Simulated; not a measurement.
## Work function of W(110): what the settings cost and change

How far do functional and pseudopotentials move the work function of W(110), and at what cost?

Program: an electronic-structure code. Level of theory: plane-wave DFT, PBE, built-in PAW, in the first sound run; inputs show where later runs differ. Results are calculated unless marked as measured.

The experiments to compare with:

“Anisotropic work function of elemental crystals” (2019, arxiv:1902.07811) quotes from earlier work for W (clean (110) face, a compiled value): work function (clean (110) face, a compiled value) 5.25 eV.

## (1) The starting structure

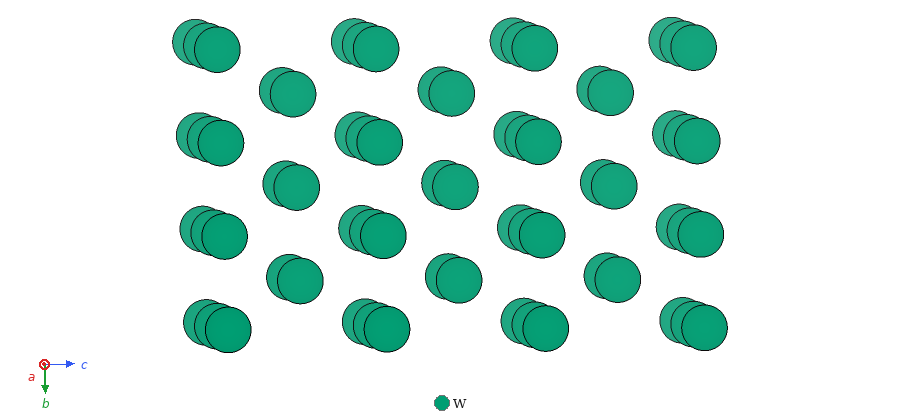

Start, viewed from the side, with the c axis across the page; tungsten teal. 2×3×1 cells are drawn. Some periodic images of atoms are drawn too.

The cell holds 7 atoms: 7 W. Cell: a = 2.737 Å, b = 2.737 Å, c = 31.407 Å, α = 90.0°, β = 90.0°, γ = 70.5°. Vacuum lies along c.

## (2) Run, setting PBE, built-in PAW (420 eV)

A work function rests on the faint tail of the density, so the SCF threshold is tight. PBE on the default files comes first; the next runs keep the geometry and change functional or files, each at the cutoff that its files recommend; a relaxation and, for heavy metals, spin-orbit coupling close the ladder.

File input.yaml:

```yaml
crystal:
  lattice:
    - [2.2344574285, -1.58, 0.0]
    - [2.2344574285, 1.58, 0.0]
    - [0.0, 0.0, 31.4067445713]
  atoms:
    - { symbol: W, position: [0.0, 0.0, 0.2865626515] }
    - { symbol: W, position: [0.5, 0.5, 0.3577084343] }
    - { symbol: W, position: [0.0, 0.0, 0.4288542172] }
    - { symbol: W, position: [0.5, 0.5, 0.5] }
    - { symbol: W, position: [0.0, 0.0, 0.5711457828] }
    - { symbol: W, position: [0.5, 0.5, 0.6422915657] }
    - { symbol: W, position: [0.0, 0.0, 0.7134373485] }
kpoints:
  mp_grid: { grid: [16, 16, 1] }
hamiltonian:
  xc: pbe
scf:
  occupations: { method: fermi_dirac, width: 0.1 }
  convergence: { dr2_threshold: 1.0e-09 }
efield:
  axis: 3
  dipole_correction: true
  ramp_position: 0.97
  ramp_width: 0.06
output:
  write_potential: true
  write_density: true
  volumetric_format: npy
  elf: true
```

On the command line:

```
> dft run input.yaml --threads 4 --pin off --max-ram 6144MiB --backend cpu --events-out ev --progress --plain --runs-dir out
```

Numbers of over 12 decimals in the logs are rounded to 6 here.

Log:

```text
Engine: dft, aarch64-unknown-linux-gnu
Pseudopotentials: kind: paw
Pseudopotential: W, paw, valence charge 14, recommended cutoff 420 eV (normal), W.paw
Functional definition: PBE
  parameter kappa = 0.804
  parameter beta = 0.066725
  exchange = pbe_x(kappa = kappa, mu = beta*pi^2/3)
  correlation = pbe_c(beta = beta)
Crystal: 7 atoms, lattice volume = 221.759 Å³
Basis set: ecut = 420 eV, 4419 PW (Γ)
Bands: 59, of which v1, the nominal top of the filled ones, is band 49 counted from 1 (48 counted from 0)
Symmetry: 4 space group operations
k-points: 73 of 256
Non-local potential: W, projectors of the file, l = 0: 3, l = 1: 2, l = 2: 2, l = 3: 1
PAW form: soft (Blöchl's): semilocal exchange-correlation on the pseudo side does not see the compensation charge
PAW one-centre angular grid: W, 590 points (default); XC on 64 Gauss nodes
Initial density: superposition of atomic densities (neutral atoms: chi_scale 0, normalization atom), corrected by the library's trained network
Initial wavefunctions: pseudopotential atomic-orbital guess
Functional: x = pbe(κ = 0.804, μ = 0.219515), c = pbe(β = 0.066725)
SCF iter   1: F=—  HF=-72690.958136 eV  |F-HF|=—  |Δ(HF+E_count)|=         —  Δρ=6.25e-3  dr2=5.77e-1  ethr=1.77e-3  p=0.000 e·Å  D=1.69e-13 V/Å  ΔV_dip=-0.00 eV  dr2_dipole=7.26e-7  V_vac-E_F(+/−)=4.96/4.96 eV  ⟨swp⟩=7.1  Hψ=42188  notcnv=0  defer=117
efield: sawtooth ramp at fractional position 0.9700 (set: `efield.ramp_position`, or a place that a band, a saddle search or an elastic batch's reference lends), width 0.0600; the density the first Hamiltonian is built on has a dipole p = 0.000 e·Å; the dipole correction subtracts the counter field D = 1.69e-13 V/Å, which shifts the + side's vacuum level by -0.00 eV against the − side's; the planar-averaged density in the ramp window peaks in size at 1.5e-5 e/Å³
automatic band count: the SCF goes on with 69 bands, as 59 were too few: the levels above may hold too much charge
preconditioner: auto → LDOS  [metal: Δε(μ)=0.003 eV  Ē_g=6.228 eV  σ=0.100 eV  W_gap=0.01  n_scr=22 (ndim 8)  ℏωp=16.2 eV  f_vac=0.450  D(μ)=4.65/eV (n_scr^D=18)  β→1.0]
SCF iter   2: F=—  HF=-72690.931086 eV  |F-HF|=—  |Δ(HF+E_count)|=   2.70e-2  Δρ=3.21e-3  dr2=1.58e-1  ethr=5.89e-4  p=0.000 e·Å  D=9.74e-7 V/Å  ΔV_dip=-0.00 eV  dr2_dipole=7.47e-7  V_vac-E_F(+/−)=4.90/4.90 eV  ⟨swp⟩=2.1  Hψ=7179  notcnv=0  defer=207
SCF iter   3: F=—  HF=-72690.918970 eV  |F-HF|=—  |Δ(HF+E_count)|=   1.21e-2  Δρ=4.43e-4  dr2=2.07e-3  ethr=1.61e-4  p=0.000 e·Å  D=3.33e-7 V/Å  ΔV_dip=-0.00 eV  dr2_dipole=1.16e-7  V_vac-E_F(+/−)=4.90/4.90 eV  ⟨swp⟩=2.0  Hψ=6142  notcnv=0  defer=207
SCF iter   4: F=—  HF=-72690.918731 eV  |F-HF|=—  |Δ(HF+E_count)|=   2.39e-4  Δρ=1.70e-4  dr2=2.41e-4  ethr=2.12e-6  p=0.000 e·Å  D=8.16e-7 V/Å  ΔV_dip=-0.00 eV  dr2_dipole=9.12e-9  V_vac-E_F(+/−)=4.90/4.90 eV  ⟨swp⟩=3.1  Hψ=7688  notcnv=0  defer=207
SCF iter   5: F=—  HF=-72690.918723 eV  |F-HF|=—  |Δ(HF+E_count)|=   7.90e-6  Δρ=4.75e-5  dr2=1.20e-5  ethr=2.46e-7  p=0.000 e·Å  D=6.42e-7 V/Å  ΔV_dip=-0.00 eV  dr2_dipole=5.84e-10  V_vac-E_F(+/−)=4.90/4.90 eV  ⟨swp⟩=2.4  Hψ=6502  notcnv=0  defer=207
SCF iter   6: F=—  HF=-72690.918724 eV  |F-HF|=—  |Δ(HF+E_count)|=   1.10e-6  Δρ=1.52e-5  dr2=8.26e-7  ethr=1.22e-8  p=0.000 e·Å  D=3.93e-7 V/Å  ΔV_dip=-0.00 eV  dr2_dipole=5.24e-11  V_vac-E_F(+/−)=4.90/4.90 eV  ⟨swp⟩=2.3  Hψ=6660  notcnv=0  defer=207
SCF iter   7: F=—  HF=-72690.919043 eV  |F-HF|=—  |Δ(HF+E_count)|=   3.18e-4  Δρ=4.72e-6  dr2=4.87e-8  ethr=8.43e-10  p=0.000 e·Å  D=2.11e-7 V/Å  ΔV_dip=-0.00 eV  dr2_dipole=6.82e-11  V_vac-E_F(+/−)=4.90/4.90 eV  ⟨swp⟩=3.1  Hψ=8296  notcnv=0  defer=153
SCF iter   8: F=—  HF=-72690.919043 eV  |F-HF|=—  |Δ(HF+E_count)|=   1.10e-7  Δρ=1.09e-6  dr2=3.41e-9  ethr=4.97e-11  p=0.000 e·Å  D=7.50e-8 V/Å  ΔV_dip=-0.00 eV  dr2_dipole=3.84e-12  V_vac-E_F(+/−)=4.90/4.90 eV  ⟨swp⟩=3.2  Hψ=8516  notcnv=0  defer=153
SCF iter   9: F=-72690.919043 eV  HF=-72690.919043 eV  |F-HF|=2.62e-10  |Δ(HF+E_count)|=   3.64e-9  Δρ=3.39e-7  dr2=2.33e-10  ethr=1.02e-12  p=0.000 e·Å  D=3.31e-8 V/Å  ΔV_dip=-0.00 eV  dr2_dipole=4.38e-15  V_vac-E_F(+/−)=4.90/4.90 eV  ⟨swp⟩=12.6  Hψ=16016  notcnv=0
SCF 1 converged in 9 iterations: F = -72690.919043 eV  dr2 = 2.33e-10
  greatest PAW one-centre occupation: 1.000 electrons in one spin orbital (limit 2), on the W atom at site 0 (counted from 0), in its partial waves of l = 0
WARN: The output density's exchange-correlation potential varies sharply where the density is thin. Do not read a vacuum level from v_tot or v_xc, or from such a field of the output density. On a cell that repeats whose density bears no net charge and no dipole along the vacuum's axis use v_es (v_loc + v_h of the components); under efield.dipole_correction with no amplitude use v_es + v_field, which holds any externa [...]
SCF converged after 9 iterations
Free energy (F): -72690.919043 eV
Harris-Foulkes:  -72690.919043 eV  (|F-HF|=2.62e-10)
Internal energy: -72690.769302 eV  (E = F + TS)
E sigma→0 (E₀):  -72690.844173 eV
Entropy (-TS):   -0.149740 eV (-21.391 meV/atom)
Fermi energy:    8.928367 eV
Dipole field:    D = -0.000000 V/Å  (p = -0.000000 e·Å, saw-weighted, corrected)
Work function:   Φ+ = 4.8997 eV   Φ− = 4.8997 eV
Levels:          The Fermi level and band energies are counted from a zero that moves with the ramp; work functions are not
--- Per-component energies (eV) ---
  E_band       = -1901.318832
  E_kinetic    = 3144.259929
  E_local      = -168447.682196  (includes V_loc(G=0)·N_el)
  E_nonlocal   = 5.473140
  E_hartree    = 82968.988942
  E_xc         = -1865.000307
  E_vxc        = -1666.788444  (∫ρ·V_xc dr)
  E_paw        = -59937.347629  (= ΣΔE_a)
  E_vpaw       = -874.555809  (= ΣTr[D̂ρ^β])
  E_aug_tail   = -0.000401  (compensation charges beyond the density's cutoff)
  E_efield     = 0.000000  (sawtooth field / dipole correction)
  E_vefield    = 0.000000  (∫n·V_field dr)
  E_ewald      = 71440.539218
  E_smearing   = -0.149740  (= −TS)
  E_closure    = 0.000000  (closes the sum)
  Σ components = -72690.919043   (vs F -72690.919043, Δ=0.00e0)
--- Band table (eV; the first three rows and the last of 73) ---
  k-point 0: bands = [... 45 lower, 7.6239, 7.6832, 7.8876, 8.1305, 8.4999, 9.0304, 9.4806, 9.5426, ... 16 higher]
  k-point 1: bands = [... 45 lower, 7.5700, 7.7795, 7.9187, 8.0449, 8.6225, 8.8557, 9.2498, 9.6399, ... 16 higher]
  k-point 2: bands = [... 45 lower, 7.4336, 7.5378, 8.0866, 8.2647, 8.4171, 8.7056, 9.0413, 10.0135, ... 16 higher]
  k-point 72: bands = [... 45 lower, 9.2616, 9.2799, 10.0597, 10.1171, 10.1189, 10.2892, 10.6308, 10.7992, ... 16 higher]
```

Elapsed: 95 s, on 4 threads of Arm Neoverse N1, shared host; peak memory 1.4 GiB.

The column dr2 measures how far the density is from self-consistency, as an energy; F and HF (Harris–Foulkes) agree once it is small.

Numbers from this step:

| Quantity | Value |
| --- | --- |
| energy at zero smearing | -72690.8442 eV |
| work function, upper face | 4.900 eV |

Running mean over 2.234 Å of the planar mean; the ramp of the sawtooth is left out. Electron's electrostatic potential energy less the Fermi level against z:

```
z (Å)  electron's electrostatic potential energy less the Fermi level (eV)
    4                                                                 4.90
    6                                                                 4.76
    8                                                                -5.73
   10                                                                -12.6
   12                                                                -12.8
   14                                                                -12.7
   16                                                                -12.7
   18                                                                -12.7
   20                                                                -12.8
   22                                                                -12.4
   24                                                                0.766
   26                                                                 4.87
   28                                                                 4.90
```

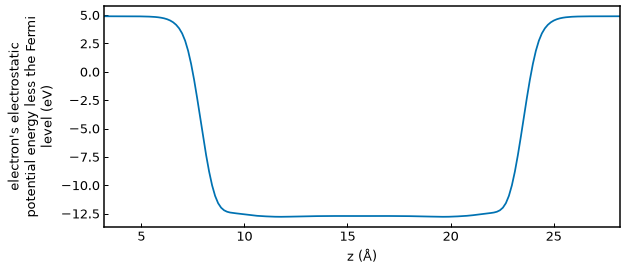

Electron's electrostatic potential energy less the Fermi level against z.

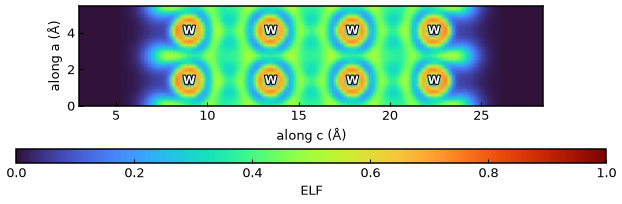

ELF in the ca plane at fractional y = 0.000, with atoms of W within 0.2 Å of it. It is the smooth field of the valence electrons, not physical close to the nuclei. The map starts off the cell's origin, so that atoms lie inside it. The far vacuum is left out of the map.

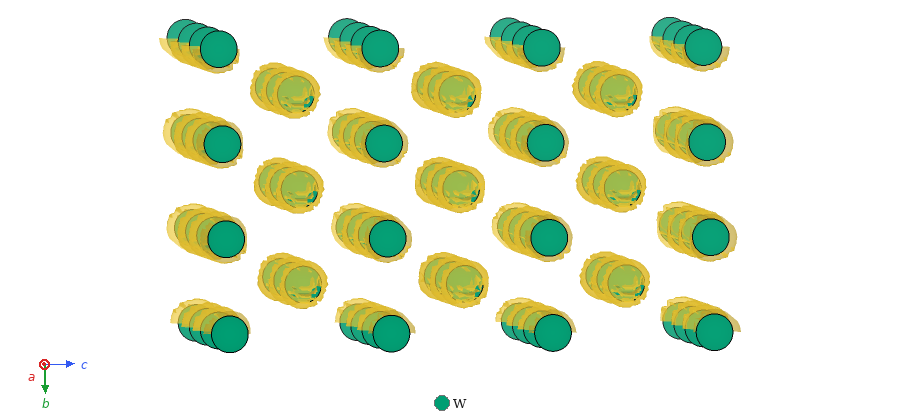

Surface of ELF = 0.67. 3×3×1 cells are drawn.

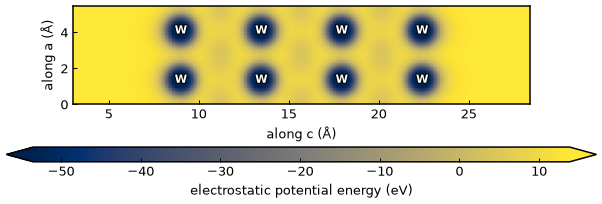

Electrostatic potential energy in the ca plane at fractional y = 0.000, with atoms of W within 0.2 Å of it. With pseudopotentials it is smooth inside the atoms' cores, unlike the true potential. The map starts off the cell's origin, so that atoms lie inside it. The far vacuum is left out of the map.

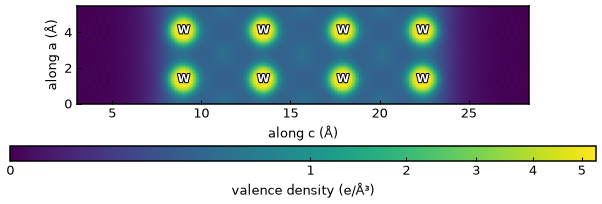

Valence density in the ca plane at fractional y = 0.000, with atoms of W within 0.2 Å of it. It is the smooth field of the valence electrons, not physical close to the nuclei. The map starts off the cell's origin, so that atoms lie inside it. The colour scale is stretched toward low values. The far vacuum is left out of the map.

The work function is 4.900 eV.

## (3) Slab

This step: plane-wave DFT, LDA, built-in PAW.

Edit input.yaml of step 2 so:

```diff
@@ -16,3 +16,3 @@
 hamiltonian:
-  xc: pbe
+  xc: lda
 scf:
@@ -29,2 +29 @@
   volumetric_format: npy
-  elf: true
```

Log:

```text
[...]
Crystal: 7 atoms, lattice volume = 221.759 Å³
Basis set: ecut = 420 eV, 4419 PW (Γ)
Bands: 59, of which v1, the nominal top of the filled ones, is band 49 counted from 1 (48 counted from 0)
Symmetry: 4 space group operations
k-points: 73 of 256
[...]
k-point 0: bands = [... 45 lower, 7.2903, 7.3466, 7.5519, 7.8522, 8.1648, 8.7763, 9.1462, 9.3297, ... 16 higher]
  k-point 1: bands = [... 45 lower, 7.2358, 7.4440, 7.6202, 7.7257, 8.2948, 8.5847, 9.0162, 9.3079, ... 16 higher]
  k-point 2: bands = [... 45 lower, 7.1075, 7.2482, 7.7681, 7.9434, 8.1213, 8.4323, 8.7060, 9.6774, ... 16 higher]
  k-point 72: bands = [... 45 lower, 8.9284, 8.9368, 9.6966, 9.8003, 9.8173, 9.9567, 10.3980, 10.4226, ... 16 higher]
[key lines of the parts left out:]
SCF converged after 10 iterations
Free energy (F): -70905.610335 eV
Fermi energy:    8.613486 eV
Dipole field:    D = 0.000001 V/Å  (p = 0.000001 e·Å, saw-weighted, corrected)
Work function:   Φ+ = 5.1709 eV   Φ− = 5.1709 eV
```

Elapsed: 98 s, on 4 threads; peak memory 1.4 GiB; 5.4 min of CPU time.

The work function is 5.171 eV, +0.271 eV from the run “PBE, built-in PAW (420 eV)”, at 1.0 times its CPU time.

## (4) Slab

This step: plane-wave DFT, PBEsol, built-in PAW.

Edit input.yaml of step 3 so:

```diff
@@ -16,3 +16,3 @@
 hamiltonian:
-  xc: lda
+  xc: pbesol
 scf:
```

Log:

```text
[...]
Crystal: 7 atoms, lattice volume = 221.759 Å³
Basis set: ecut = 420 eV, 4419 PW (Γ)
Bands: 59, of which v1, the nominal top of the filled ones, is band 49 counted from 1 (48 counted from 0)
Symmetry: 4 space group operations
k-points: 73 of 256
[...]
k-point 0: bands = [... 45 lower, 7.4821, 7.5414, 7.7465, 7.9944, 8.3597, 8.9016, 9.3418, 9.4232, ... 16 higher]
  k-point 1: bands = [... 45 lower, 7.4286, 7.6381, 7.7816, 7.9040, 8.4835, 8.7235, 9.1257, 9.5016, ... 16 higher]
  k-point 2: bands = [... 45 lower, 7.2927, 7.4003, 7.9484, 8.1262, 8.2800, 8.5728, 8.9012, 9.8740, ... 16 higher]
  k-point 72: bands = [... 45 lower, 9.1142, 9.1294, 9.9053, 9.9774, 9.9833, 10.1454, 10.5049, 10.6418, ... 16 higher]
[key lines of the parts left out:]
SCF converged after 9 iterations
Free energy (F): -71792.819091 eV
Fermi energy:    8.787831 eV
Dipole field:    D = -0.000000 V/Å  (p = -0.000000 e·Å, saw-weighted, corrected)
Work function:   Φ+ = 5.0050 eV   Φ− = 5.0050 eV
```

The job ended after 1.7 min (4 threads; peak memory 1.4 GiB).

The work function is 5.005 eV, +0.105 eV from the run “PBE, built-in PAW (420 eV)”, at 1.0 times its CPU time.

## (5) Slab

This step: plane-wave DFT, RPBE, built-in PAW.

Edit input.yaml of step 4 so:

```diff
@@ -16,3 +16,3 @@
 hamiltonian:
-  xc: pbesol
+  xc: rpbe
 scf:
```

Log:

```text
[...]
Crystal: 7 atoms, lattice volume = 221.759 Å³
Basis set: ecut = 420 eV, 4419 PW (Γ)
Bands: 59, of which v1, the nominal top of the filled ones, is band 49 counted from 1 (48 counted from 0)
Symmetry: 4 space group operations
k-points: 73 of 256
[...]
k-point 1: bands = [... 45 lower, 7.6845, 7.8947, 8.0243, 8.1619, 8.7328, 8.9613, 9.3400, 9.7528, ... 16 higher]
  k-point 2: bands = [... 45 lower, 7.5452, 7.6447, 8.1942, 8.3745, 8.5270, 8.8103, 9.1594, 10.1287, ... 16 higher]
  k-point 72: bands = [... 45 lower, 9.3790, 9.3992, 10.1849, 10.2196, 10.2266, 10.4074, 10.7167, 10.9271, ... 16 higher]
[key lines of the parts left out:]
SCF converged after 10 iterations
Free energy (F): -72780.160475 eV
Fermi energy:    9.038564 eV
Dipole field:    D = 0.000001 V/Å  (p = 0.000001 e·Å, saw-weighted, corrected)
Work function:   Φ+ = 4.7654 eV   Φ− = 4.7655 eV
```

Run time: 1.7 min. Hardware: 4 threads; peak memory 1.4 GiB; 5.5 min of CPU time.

The work function is 4.765 eV, -0.134 eV from the run “PBE, built-in PAW (420 eV)”, at 1.0 times its CPU time.

## (6) Run

This step: plane-wave DFT, r2SCAN, built-in PAW.

Edit input.yaml of step 5 so:

```diff
@@ -16,3 +16,3 @@
 hamiltonian:
-  xc: rpbe
+  xc: r2scan
 scf:
```

Log:

```text
[...]
Crystal: 7 atoms, lattice volume = 221.759 Å³
Basis set: ecut = 500 eV, 5535 PW (Γ), exchange–correlation on 80×80×960 points (64 copies of the dense FFT grid, shifted against one another)
Bands: 59, of which v1, the nominal top of the filled ones, is band 49 counted from 1 (48 counted from 0)
Symmetry: 4 space group operations
k-points: 73 of 256
[...]
k-point 0: bands = [... 45 lower, 7.4511, 7.5172, 7.7218, 7.9536, 8.3589, 8.8373, 9.3071, 9.3788, ... 16 higher]
  k-point 1: bands = [... 45 lower, 7.3878, 7.6116, 7.7223, 7.9033, 8.4713, 8.6901, 9.0297, 9.5477, ... 16 higher]
  k-point 2: bands = [... 45 lower, 7.2303, 7.3367, 7.8951, 8.0927, 8.2609, 8.5399, 8.9438, 9.9518, ... 16 higher]
  k-point 72: bands = [... 45 lower, 9.2181, 9.2576, 10.0317, 10.0565, 10.1154, 10.2834, 10.4890, 10.9091, ... 16 higher]
[key lines of the parts left out:]
SCF converged after 10 iterations
Free energy (F): -72778.007022 eV
Fermi energy:    8.813892 eV
Dipole field:    D = -0.000000 V/Å  (p = -0.000000 e·Å, saw-weighted, corrected)
Work function:   Φ+ = 4.9771 eV   Φ− = 4.9771 eV
```

Run time: 3 min. Hardware: 4 threads; peak memory 2 GiB.

The work function is 4.977 eV, +0.077 eV from the run “PBE, built-in PAW (420 eV)”, at 1.9 times its CPU time.

## (7) Run

This step: plane-wave DFT, PBE, JTH PAW.

Edit input.yaml of step 6 so:

```diff
@@ -16,3 +16,4 @@
 hamiltonian:
-  xc: r2scan
+  xc: pbe
+  pseudopotentials: { kind: paw, source: jth }
 scf:
```

Log:

```text
[...]
k-point 72: bands = [... 45 lower, 8.8360, 8.8571, 9.6385, 9.6886, 9.6975, 9.8642, 10.1956, 10.3784, ... 16 higher]
Warning: the largest footprint on record is within 20.0 MiB over the run's memory maximum of 6.00 GiB, but the memory guard recorded no overrun: it can forgive a reading, as where handing back freed memory lowers it. This warning does not change the exit status.
[key lines of the parts left out:]
SCF converged after 11 iterations
Free energy (F): -72403.060324 eV
Fermi energy:    8.505069 eV
Dipole field:    D = 0.000000 V/Å  (p = 0.000001 e·Å, saw-weighted, corrected)
Work function:   Φ+ = 4.9021 eV   Φ− = 4.9021 eV
```

Wall time 8.1 min (4 threads); peak memory 6.2 GiB; 28 min of CPU time.

The work function is 4.902 eV, +0.002 eV from the run “PBE, built-in PAW (420 eV)”, at 5.3 times its CPU time.

## (8) Run

This step: plane-wave DFT, PBE, norm-conserving.

Edit input.yaml of step 7 so:

```diff
@@ -17,3 +17,3 @@
   xc: pbe
-  pseudopotentials: { kind: paw, source: jth }
+  pseudopotentials: { kind: nc }
 scf:
```

Log:

```text
[...]
Crystal: 7 atoms, lattice volume = 221.759 Å³
Basis set: ecut = 1006.821291 eV, 16033 PW (Γ)
Bands: 59, of which v1, the nominal top of the filled ones, is band 49 counted from 1 (48 counted from 0)
Symmetry: 4 space group operations
k-points: 73 of 256
[...]
k-point 0: bands = [... 45 lower, 7.5871, 7.6461, 7.8502, 8.0856, 8.4625, 8.9843, 9.4428, 9.4939, ... 16 higher]
  k-point 1: bands = [... 45 lower, 7.5327, 7.7423, 7.8764, 8.0057, 8.5842, 8.8114, 9.2028, 9.6015, ... 16 higher]
  k-point 2: bands = [... 45 lower, 7.3957, 7.4957, 8.0478, 8.2261, 8.3756, 8.6622, 9.0029, 9.9746, ... 16 higher]
  k-point 72: bands = [... 45 lower, 9.2209, 9.2401, 10.0205, 10.0735, 10.0790, 10.2478, 10.5816, 10.7593, ... 16 higher]
[key lines of the parts left out:]
SCF converged after 10 iterations
Free energy (F): -14445.613253 eV
Fermi energy:    8.887957 eV
Dipole field:    D = 0.000001 V/Å  (p = 0.000001 e·Å, saw-weighted, corrected)
Work function:   Φ+ = 4.9020 eV   Φ− = 4.9021 eV
```

It took 6.9 min on 4 threads; peak memory 3.8 GiB; 24 min of CPU time.

The work function is 4.902 eV, +0.002 eV from the run “PBE, built-in PAW (420 eV)”, at 4.6 times its CPU time.

(Part 1 of 2 ends here.)

[Logs are printed without paths, hosts, clocks, repeated set-up lines and the standing remarks that a program may print on its own settings, such as how far it seeks lower states.]

[Hosts, paths, dates, database ids (printed as entryN), source tags and the programs' standing remarks are cut or masked in the printed files.]

[Maps of the electrostatic potential energy from the program leave out the sawtooth potential of an applied field or a dipole correction, so their vacuum need not be flat; planar profiles and work functions include it.]
